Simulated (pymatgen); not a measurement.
# Fe₂CdO₄: X-ray and neutron lines compared

Fe₂CdO₄ in the cubic space group Fd3̄m; a = 8.736 Å (computed by DFT). Both patterns were computed from this one structure by kinematic theory, for Cu Kα₁ radiation (1.5406 Å) and neutrons of 1.594 Å (nuclear scattering alone). The axis Q = 4π sin θ/λ doesn’t depend on the wavelength, so lines of the same planes stand at the same place.

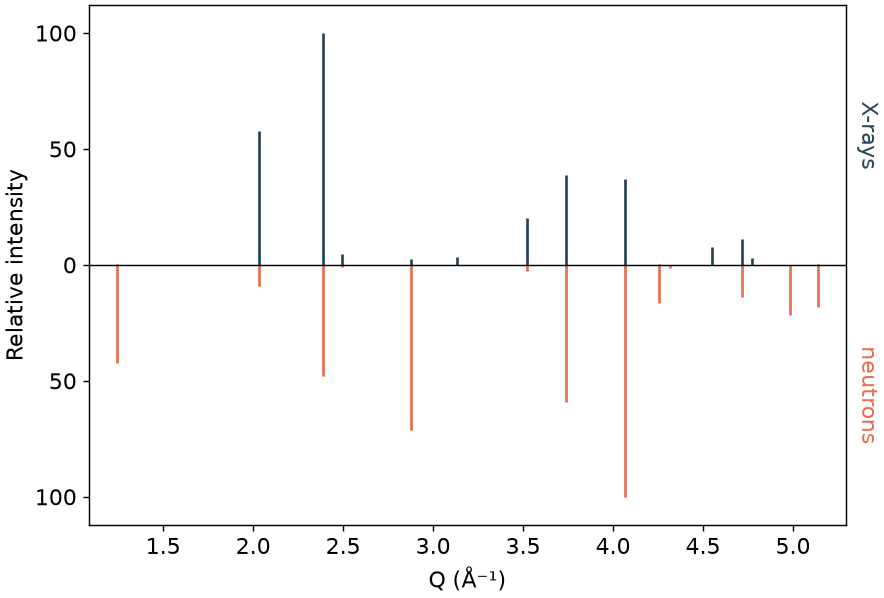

In the range that both cover, (311) (d = 2.634 Å) is the strongest line with X-rays and (440) (d = 1.544 Å) with neutrons. (400) goes from 3 % with X-rays to 71 % with neutrons. (311) goes from 100 % with X-rays to 48 % with neutrons. X-rays scatter from electrons, so Cd with 48 of them outweighs O with 8, and the atoms' scattering falls off towards high Q. Neutrons scatter from nuclei, without such a fall-off, and with scattering lengths that have nothing to do with the number of electrons: 4.9 fm for Cd, 9.4 fm for Fe and 5.8 fm for O. The X-ray pattern was computed with the atoms at rest, the neutron pattern with B factors of 1.1 to 1.8 Å². Both patterns are scaled to their strongest line in the range shown; lines under about 0.5 % are missing. The run says nothing on whether this crystal structure is the stable one.

Measured cost of the runs behind these results (pymatgen, CdFe2O4), all on 1 thread of Arm Neoverse V2, shared host:

| run | wall time |
| --- | --- |
| X-ray powder pattern | 1.2 s |
| neutron powder pattern | 1.2 s |
